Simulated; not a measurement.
# Screening in CsSnI3 (P4/mbm)

How strongly does CsSnI3 (P4/mbm) screen? Routes: perturbation theory, a sum over states and the RPA step of G0W0.

Main program and level: unnamed code; linear response on LDA, plane waves, PAW.

In doubt: the program warns that the response may not be converged on this k-mesh (step 2), which bears on dielectric and field responses.

**1. The starting structure**

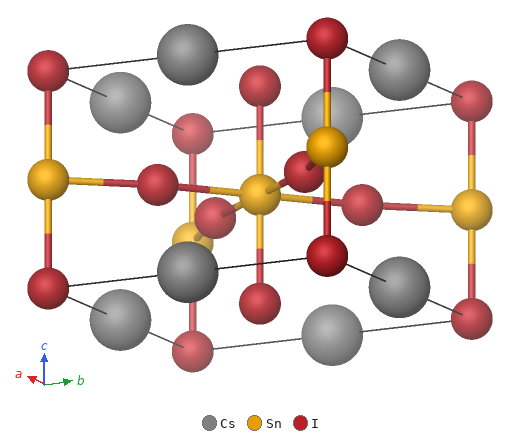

Start, viewed from a free direction; caesium grey, tin orange, iodine red. Some periodic images of atoms are drawn too.

The cell and positions come from the Crystallography Open Database and are kept as given unless a step says otherwise. Spin-orbit coupling is left out unless a step names it. The default PAW set here is soft_2. Its files were made with PBE.

**2. Response to a homogeneous field**

ε∞ sets how strongly the crystal screens. Perturbation theory gives it with local fields and without a sum over empty bands.

This step: dielectric response by perturbation theory, LDA, plane waves, PAW.

input.yaml

```yaml
crystal:
  lattice:
    - [8.7182, 0.0, 0.0]
    - [0.0, 8.7182, 0.0]
    - [0.0, 0.0, 6.1908]
  atoms:
    - { symbol: Cs, position: [0.5, 0.0, 0.0] }
    - { symbol: Cs, position: [0.0, 0.5, 0.0] }
    - { symbol: Sn, position: [0.0, 0.0, 0.5] }
    - { symbol: Sn, position: [0.5, 0.5, 0.5] }
    - { symbol: I, position: [0.0, 0.0, 0.0] }
    - { symbol: I, position: [0.5, 0.5, 0.0] }
    - { symbol: I, position: [0.7763, 0.2763, 0.5] }
    - { symbol: I, position: [0.7237, 0.7763, 0.5] }
    - { symbol: I, position: [0.2237, 0.7237, 0.5] }
    - { symbol: I, position: [0.2763, 0.2237, 0.5] }
kpoints:
  mp_grid: { grid: [4, 4, 4] }
hamiltonian:
  xc: lda
scf:
  occupations: { method: fixed }
dielectric: {}
```

Launch:

```console
dft run input.yaml --threads 3 --pin off --max-ram 92160MiB --backend cuda --events-out ev --progress --plain --runs-dir out --devices 1 --max-vram 13GiB
```

Numbers of over 12 decimals in the logs are rounded to 6 here.

Log:

```text
GPUs: using 1 of 1 available (devices: 1).
Engine: dft, x86_64-unknown-linux-gnu
Pseudopotentials: kind: paw
Pseudopotential: Cs, paw, valence charge 9, recommended cutoff 420 eV (normal), Cs.paw
Pseudopotential: Sn, paw, valence charge 14, recommended cutoff 420 eV (normal), Sn.paw
Pseudopotential: I, paw, valence charge 17, recommended cutoff 420 eV (normal), I.paw
Functional definition: SPW92
  exchange = slater_x
  correlation = pw_c
device memory: the entry about to start is reckoned to put 5.7 GiB on a device that reports 56.6 GiB free (of which the cap on the GPU budget leaves the run 13.0 GiB)
GPU FFT provider: cuFFT
GPU libraries: cuBLAS 13.8.2, cuFFT 12.4.0, cuSOLVER 12.3.4
Crystal: 10 atoms, lattice volume = 470.544 Å³
Basis set: ecut = 420 eV, 9213 PW (Γ), exchange–correlation on 120×120×90 points (8 copies of the dense FFT grid, shifted against one another)
Bands: 89, of which v1, the nominal top of the filled ones, is band 74 counted from 1 (73 counted from 0)
Symmetry: 16 space group operations
k-points: 30 of 64 (irreducible under 2 space group operations, time reversal used)
Non-local potential: Cs, projectors of the file, l = 0: 3, l = 1: 2, l = 2: 2, l = 3: 2
Non-local potential: Sn, projectors of the file, l = 0: 2, l = 1: 2, l = 2: 2, l = 3: 2
Non-local potential: I, projectors of the file, l = 0: 2, l = 1: 2, l = 2: 2, l = 3: 2
PAW form: soft (Blöchl's): semilocal exchange-correlation on the pseudo side does not see the compensation charge
PAW frozen core: Cs, regenerated for the run's functional, and the local potential with it (the file was generated under x = pbe(κ = 0.804, μ = 0.219515), c = pbe(β = 0.066725))
PAW frozen core: Sn, regenerated for the run's functional, and the local potential with it (the file was generated under x = pbe(κ = 0.804, μ = 0.219515), c = pbe(β = 0.066725))
PAW frozen core: I, regenerated for the run's functional, and the local potential with it (the file was generated under x = pbe(κ = 0.804, μ = 0.219515), c = pbe(β = 0.066725))
PAW one-centre angular grid: Cs, 194 points (default); XC on 64 Gauss nodes
PAW one-centre angular grid: Sn, 590 points (default); XC on 64 Gauss nodes
PAW one-centre angular grid: I, 590 points (default); XC on 64 Gauss nodes
Initial density: superposition of atomic densities (neutral atoms: chi_scale 0, normalization atom), corrected by the library's trained network
Initial wavefunctions: pseudopotential atomic-orbital guess
GPU buffer pool allocated for 162000 grid points (all kernels)
GPU transforms: local potential and band sums: pruned to the plane-wave sphere, on 60×60×45
Functional: x = slater, c = lda
SCF iter   1: F=—  HF=-66912.951506 eV  |F-HF|=—  |Δ(HF+E_count)|=         —  Δρ=3.99e-3  dr2=4.09e-2  ethr=1.77e-3  ⟨swp⟩=5.5  Hψ=9240  notcnv=0  defer=370
preconditioner: auto → Resta (q_TF=auto, 2.250 Å⁻¹)  ε∞=3.1  [insulator: Δε(μ)=0.279 eV  Ē_g=9.489 eV  n_scr=80 (ndim 8)  ℏωp=13.7 eV  f_vac=0.144  ε∞_Penn≈3.1]
SCF iter   2: F=—  HF=-66912.938835 eV  |F-HF|=—  |Δ(HF+E_count)|=   1.27e-2  Δρ=2.11e-3  dr2=1.17e-2  ethr=2.76e-5  ⟨swp⟩=2.2  Hψ=4458  notcnv=0  defer=389
SCF iter   3: F=—  HF=-66912.937976 eV  |F-HF|=—  |Δ(HF+E_count)|=   8.58e-4  Δρ=3.11e-4  dr2=5.66e-4  ethr=7.91e-6  ⟨swp⟩=2.5  Hψ=4478  notcnv=0  defer=389
SCF iter   4: F=—  HF=-66912.938087 eV  |F-HF|=—  |Δ(HF+E_count)|=   1.11e-4  Δρ=9.62e-5  dr2=1.19e-4  ethr=3.83e-7  ⟨swp⟩=2.0  Hψ=4589  notcnv=0  defer=387
SCF iter   5: F=—  HF=-66912.937417 eV  |F-HF|=—  |Δ(HF+E_count)|=   6.70e-4  Δρ=2.44e-5  dr2=8.03e-6  ethr=8.05e-8  ⟨swp⟩=2.0  Hψ=3325  notcnv=0  defer=376
SCF iter   6: F=—  HF=-66912.938416 eV  |F-HF|=—  |Δ(HF+E_count)|=   9.99e-4  Δρ=7.09e-6  dr2=4.67e-7  ethr=5.43e-9  ⟨swp⟩=2.0  Hψ=3158  notcnv=0  defer=366
SCF iter   7: F=—  HF=-66912.938416 eV  |F-HF|=—  |Δ(HF+E_count)|=   3.11e-8  Δρ=2.28e-6  dr2=2.98e-8  ethr=3.16e-10  ⟨swp⟩=2.3  Hψ=3669  notcnv=0  defer=366
SCF iter   8: F=—  HF=-66912.938416 eV  |F-HF|=—  |Δ(HF+E_count)|=   4.39e-9  Δρ=6.77e-7  dr2=2.23e-9  ethr=2.01e-11  ⟨swp⟩=2.0  Hψ=4469  notcnv=0  defer=366
SCF iter   9: F=-66912.938416 eV  HF=-66912.938416 eV  |F-HF|=1.46e-11  |Δ(HF+E_count)|=  3.20e-10  Δρ=1.05e-7  dr2=8.10e-11  ethr=1.00e-12  ⟨swp⟩=16.2  Hψ=18461  notcnv=0
SCF 1 converged in 9 iterations: F = -66912.938416 eV  dr2 = 8.10e-11
  greatest PAW one-centre occupation: 1.000 electrons in one spin orbital (limit 2), on the I atom at site 9 (counted from 0), in its partial waves of l = 2
the response reads at least the filled bands of the reference SCF and the lowest empty band at each k-point, and that SCF's band table does not vouch for those bands. The notice of the band table in this run's record says why
device memory: the entry about to start is reckoned to put 0.1 GiB (of the 0.5 GiB reckoned in all, the device holds 0.4 GiB already) on a device that reports 43.6 GiB free (of which the cap on the GPU budget leaves the run 12.6 GiB)
device memory: the entry about to start is reckoned to put 6.1 GiB (of the 6.5 GiB reckoned in all, the device holds 0.4 GiB already) on a device that reports 43.5 GiB free (of which the cap on the GPU budget leaves the run 12.6 GiB)
DFPT response loops at Γ: preconditioner auto → Resta (q_TF=auto, 2.250 Å⁻¹)  ε∞=14.2 (no band partly filled); β = 1.00, the filter's whole step (`scf.mixing.beta` (0.50) is not read by the response loops at its default; to damp them type it under 1.00, their step now; it binds the ground state too); Broyden in place of MSR1
── the response to a field inside a basis, on 8×8×10 k-points: an SCF that follows is theirs, and a resumed run solves both again ──
device memory: the entry about to start is reckoned to put 1.8 GiB on a device that reports 55.0 GiB free (of which the cap on the GPU budget leaves the run 12.6 GiB)
GPU FFT provider: cuFFT
GPU libraries: cuBLAS 13.8.2, cuFFT 12.4.0, cuSOLVER 12.3.4
Bands: 75, of which v1, the nominal top of the filled ones, is band 74 counted from 1 (73 counted from 0)
k-points: 50 of 640
Initial density: handed on by an earlier stage of this run
Initial wavefunctions: pseudopotential atomic-orbital guess (no wavefunctions were taken with the density)
GPU buffer pool allocated for 162000 grid points (all kernels)
GPU transforms: band sums: pruned to the plane-wave sphere, on 60×60×45
Eigensolver: Dense (50 Hₖ)
SCF iter   1: F=—  HF=-66912.818976 eV  |F-HF|=—  |Δ(HF+E_count)|=         —  Δρ=6.86e-4  dr2=2.01e-3  ethr=1.00e-1
preconditioner: auto → Resta (q_TF=auto, 2.250 Å⁻¹)  ε∞=4.7  [insulator: Δε(μ)=0.710 eV  Ē_g=7.157 eV  n_scr=80 (ndim 8)  ℏωp=13.7 eV  f_vac=0.122  ε∞_Penn≈4.7]
SCF iter   2: F=—  HF=-66912.818110 eV  |F-HF|=—  |Δ(HF+E_count)|=   8.65e-4  Δρ=3.27e-4  dr2=5.35e-4  ethr=1.36e-6
SCF iter   3: F=—  HF=-66912.817881 eV  |F-HF|=—  |Δ(HF+E_count)|=   2.29e-4  Δρ=3.98e-5  dr2=9.29e-6  ethr=3.61e-7
SCF iter   4: F=—  HF=-66912.817880 eV  |F-HF|=—  |Δ(HF+E_count)|=   1.33e-6  Δρ=1.26e-5  dr2=1.38e-6  ethr=6.28e-9
SCF iter   5: F=—  HF=-66912.817880 eV  |F-HF|=—  |Δ(HF+E_count)|=   1.18e-7  Δρ=2.63e-6  dr2=1.04e-7  ethr=9.32e-10
SCF iter   6: F=-66912.817880 eV  HF=-66912.817880 eV  |F-HF|=5.65e-9  |Δ(HF+E_count)|=   1.83e-8  Δρ=1.11e-6  dr2=1.12e-8  ethr=7.06e-11
SCF 1 converged in 6 iterations: F = -66912.817880 eV  dr2 = 1.12e-8
  greatest PAW one-centre occupation: 0.999 electrons in one spin orbital (limit 2), on the I atom at site 6 (counted from 0), in its partial waves of l = 2
device memory: the entry about to start is reckoned to put 0.1 GiB (of the 0.9 GiB reckoned in all, the device holds 0.8 GiB already) on a device that reports 48.7 GiB free (of which the cap on the GPU budget leaves the run 11.9 GiB)
device memory: the entry about to start is reckoned to put 9.0 GiB (of the 9.2 GiB reckoned in all, the device holds 0.1 GiB already) on a device that reports 49.0 GiB free (of which the cap on the GPU budget leaves the run 12.1 GiB)
DFPT response loops at Γ: preconditioner auto → Resta (q_TF=auto, 2.250 Å⁻¹)  ε∞=9.2 (no band partly filled); β = 1.00, the filter's whole step (`scf.mixing.beta` (0.50) is not read by the response loops at its default; to damp them type it under 1.00, their step now; it binds the ground state too); Broyden in place of MSR1
WARN: field response: inside a basis, on 8×8×10 points, no mesh in reach settles it: take ε∞, Z* and everything formed from them with what they may err, as stated (eps_inf_uncertainty, zstar_uncertainty_e), and compare with field_mesh: kpoints on a denser kpoints.mp_grid
SCF converged after 9 iterations
Free energy (F): -66912.938416 eV
Harris-Foulkes:  -66912.938416 eV  (|F-HF|=1.46e-11)
Internal energy: -66912.938416 eV  (E = F + TS)
E sigma→0 (E₀):  -66912.938416 eV
Fermi energy:    5.056846 eV
--- Per-component energies (eV) ---
  E_band       = -2867.744694
  E_kinetic    = 1793.467411
  E_local      = -17503.623073  (includes V_loc(G=0)·N_el)
  E_nonlocal   = -506.771808
  E_hartree    = 8916.009763
  E_xc         = -1868.003274
  E_vxc        = -1222.297400  (∫ρ·V_xc dr)
  E_paw        = -45746.524147  (= ΣΔE_a)
  E_vpaw       = -3260.539251  (= ΣTr[D̂ρ^β])
  E_aug_tail   = 0.000340  (compensation charges beyond the density's cutoff)
  E_ewald      = -12003.571827
  E_core_change = 6.078199  (= ΣΔE_core)
  E_smearing   = -0.000000  (= −TS)
  E_closure    = -0.000000  (closes the sum)
  Σ components = -66912.938416   (vs F -66912.938416, Δ=0.00e0)
--- Band table (eV; the first three rows and the last of 30) ---
  k-point 0: bands = [... 70 lower, 2.9774, 2.9774, 3.3450, 4.2838, 5.8614, 5.8614, 7.0741, 8.0349, ... 11 higher]
  k-point 1: bands = [... 70 lower, 3.0568, 3.0568, 3.3888, 4.3891, 5.6552, 5.6552, 7.4192, 7.6841, ... 11 higher]
  k-point 2: bands = [... 70 lower, 3.4100, 3.4100, 3.6296, 5.0568, 5.3547, 5.3990, 5.3990, 6.1294, ... 11 higher]
  k-point 29: bands = [... 70 lower, 3.3810, 3.3810, 4.2878, 4.2878, 5.8153, 5.8153, 5.8469, 5.8469, ... 11 higher]
--- Dielectric response (ions clamped): 3 representative field directions + reference, inside a basis on a mesh of 640 k-points (Σ response iterations 18) ---
  ε∞ (high-frequency dielectric tensor):
        8.959543     0.000000     0.000000
        0.000000     8.959543    -0.000000
        0.000000    -0.000000     8.343649
  Born effective charges Z* (e; rows j = field, columns β = displacement):
    site 0:
         1.33596   -0.09076    0.00000
        -0.09076    1.33596    0.00000
        -0.00000    0.00000    1.37022
    site 1:
         1.33596    0.09076    0.00000
         0.09076    1.33596    0.00000
        -0.00000    0.00000    1.37022
    site 2:
         5.78692   -0.58799   -0.00000
         0.58799    5.78692   -0.00000
        -0.00000   -0.00000    5.74443
    site 3:
         5.78692    0.58799   -0.00000
        -0.58799    5.78692   -0.00000
         0.00000   -0.00000    5.74443
    site 4:
        -0.74210    0.01975    0.00000
        -0.01975   -0.74210    0.00000
         0.00000    0.00000   -5.54054
    site 5:
        -0.74210   -0.01975    0.00000
         0.01975   -0.74210    0.00000
         0.00000    0.00000   -5.54054
    site 6:
        -3.19039    2.44806    0.00000
         2.44806   -3.19039    0.00000
        -0.00000    0.00000   -0.78706
    site 7:
        -3.19039   -2.44806    0.00000
        -2.44806   -3.19039    0.00000
         0.00000    0.00000   -0.78706
    site 8:
        -3.19039    2.44806    0.00000
         2.44806   -3.19039    0.00000
        -0.00000    0.00000   -0.78706
    site 9:
        -3.19039   -2.44806    0.00000
        -2.44806   -3.19039    0.00000
         0.00000    0.00000   -0.78706
  Z* charge neutrality: 2.109e-1 e pre-enforcement
  solved inside a basis spanned on kpoints, on 8×8×10 k-points, which do not settle them: ε∞ is read to err by 9.4e0, Z* by 7.0e0 e (field_mesh: kpoints solves on kpoints); Z* is corrected for what the basis lacks
```

The job ended after 1.7 min (1 × NVIDIA H100 80GB HBM3 (shared by 6 runs) with 3 threads of AMD EPYC 7R13 (Zen 3), shared host; peak memory 7.2 GiB; 3.7 min of CPU time).

In the SCF lines HF is the Harris–Foulkes energy and dr2 the Hartree energy of the density residual, in eV; the loop may stop once dr2 is under the threshold and the program's other checks hold. Hψ counts applications of the Hamiltonian.

This step gave:

* stated error of ε∞: 9.4

One over ε∞ averages 0.11, well under the quarter of exact exchange in PBE0, which by this rule of thumb may open the gap too far.

High-frequency dielectric tensor:

```
8.96 0.00 0.00
0.00 8.96 0.00
0.00 0.00 8.34
```

Born effective charge (e), principal values of the symmetric part by kind of site:

```
atom  atoms with these values    low  middle   high   mean
 Cs1                        2   1.25    1.37   1.43   1.35
 Sn3                        2   5.74    5.79   5.79   5.77
  I5                        2  -5.54   -0.74  -0.74  -2.34
  I7                        4  -5.64   -0.79  -0.74  -2.39
```

In full for I7:

```
-3.19  2.45  0.00
 2.45 -3.19  0.00
 0.00  0.00 -0.79
```

**3. Independent-particle spectrum**

The independent-particle spectrum shows where the oscillator strength lies, before excitons and local fields.

This step: independent-particle optics on LDA, plane waves, PAW.

input.yaml, as its differences from that of step 2:

```diff
@@ -22,2 +22,4 @@
   occupations: { method: fixed }
-dielectric: {}
+  n_extra_bands: 322
+output:
+  optics: { e_range: [0, 25], de: 0.1, sigma: 0.2 }
```

Log:

```text
[...]
GPUs: using 1 of 1 available (devices: 1).
[...]
GPU FFT provider: cuFFT
GPU libraries: cuBLAS 13.8.2, cuFFT 12.4.0, cuSOLVER 12.3.4
Crystal: 10 atoms, lattice volume = 470.544 Å³
Basis set: ecut = 420 eV, 9213 PW (Γ)
Bands: 396, of which v1, the nominal top of the filled ones, is band 74 counted from 1 (73 counted from 0)
Symmetry: 16 space group operations
[...]
k-points: 18 of 64
[...]
GPU buffer pool allocated for 162000 grid points (all kernels)
[...]
SCF iter   1: F=—  HF=-66912.952569 eV  |F-HF|=—  |Δ(HF+E_count)|=         —  Δρ=3.97e-3  dr2=3.91e-2  ethr=1.77e-3  ⟨swp⟩=4.9  Hψ=24361  notcnv=0  defer=5751
[...]
SCF iter   9: F=-66912.938415 eV  HF=-66912.938415 eV  |F-HF|=0.00e0  |Δ(HF+E_count)|=  4.37e-11  Δρ=3.54e-8  dr2=4.70e-12  ethr=1.00e-12  ⟨swp⟩=19.4  Hψ=90485  notcnv=0
SCF 1 converged in 9 iterations: F = -66912.938415 eV  dr2 = 4.70e-12
[...]
Optics k sum: 0 of 18 k-points
Optics k sum: 1 of 18 k-points
[...]
Optics k sum: 18 of 18 k-points
[...]
SCF converged after 9 iterations
Free energy (F): -66912.938415 eV
[...]
Internal energy: -66912.938415 eV  (E = F + TS)
E sigma→0 (E₀):  -66912.938415 eV
Fermi energy:    5.056847 eV
[...]
--- Band table (eV; the first three rows and the last of 18) ---
  k-point 0: bands = [... 70 lower, 2.9774, 2.9774, 3.3450, 4.2838, 5.8614, 5.8614, 7.0741, 8.0349, ... 318 higher]
  k-point 1: bands = [... 70 lower, 3.0568, 3.0568, 3.3888, 4.3891, 5.6552, 5.6552, 7.4192, 7.6841, ... 318 higher]
  k-point 2: bands = [... 70 lower, 3.4100, 3.4100, 3.6296, 5.0568, 5.3547, 5.3990, 5.3990, 6.1294, ... 318 higher]
  k-point 17: bands = [... 70 lower, 3.3810, 3.3810, 4.2878, 4.2878, 5.8153, 5.8153, 5.8469, 5.8469, ... 318 higher]
```

Wall time 6.5 min (1 × NVIDIA H100 80GB HBM3 (shared by 6 runs) with 3 threads); peak memory 6.3 GiB.

Numbers from this step:

```yaml
eps_infinity_without_local_fields_xx_yy_zz: 9.928, 9.928, 10.88
electrons_in_the_f_sum_xx_yy_zz: 140.3, 140.3, 140.4
bands_in_the_explicit_sum_the_static_value_is_completed_to_all_bands: 396
```

The sum gives ε∞ = 9.93 and 10.88 without local fields.

The ε₂ has structure finer than the step of the table below, so its rows give means over 2 eV, whole bins alone (the curve runs from 0 to 25 eV). Peaks (eV: height): xx=yy 2.5: 8.26, 6.0: 5.75; zz 2.3: 9.02, 6.0: 5.72.

Independent particles, no local fields, Gaussian width 0.2 eV. ε₂ against photon energy; means over each step:

```
photon energy (eV)  xx=yy     zz
                 2   6.56   7.10
                 4   3.58   3.34
                 6   4.21   4.22
                 8   3.17   3.30
                10   1.62   1.58
                12   1.40   1.35
                14   1.47   1.46
                16  0.624  0.618
                18  0.375  0.383
                20  0.258  0.253
                22  0.186  0.180
                24  0.139  0.137
```

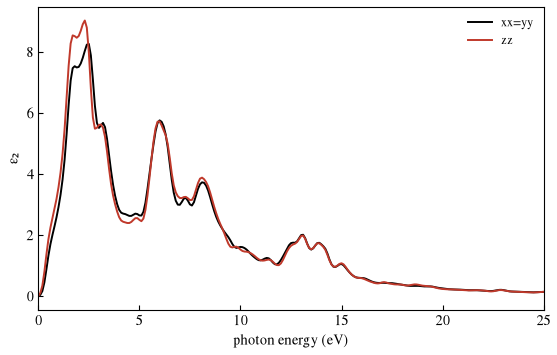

ε₂, plotted against photon energy.

(Continued in part 2 of 2.)

[Paths, hosts, dates, memory and timing lines, banners, echoed tables and standing remarks are left out of the program output.]

[Logs are printed without paths, hosts, clocks, repeated set-up lines and the standing remarks that a program may print on its own settings, such as how far it seeks lower states.]

[Runs of the session that timed out or met a known fault of the program may be left out.]

[Cells called generated may have been cut or substituted from an entry of the Crystallography Open Database or the Materials Project.]

[Hosts, paths, dates, database ids (printed as entryN), source tags and the programs' standing remarks are cut or masked in the printed files.]
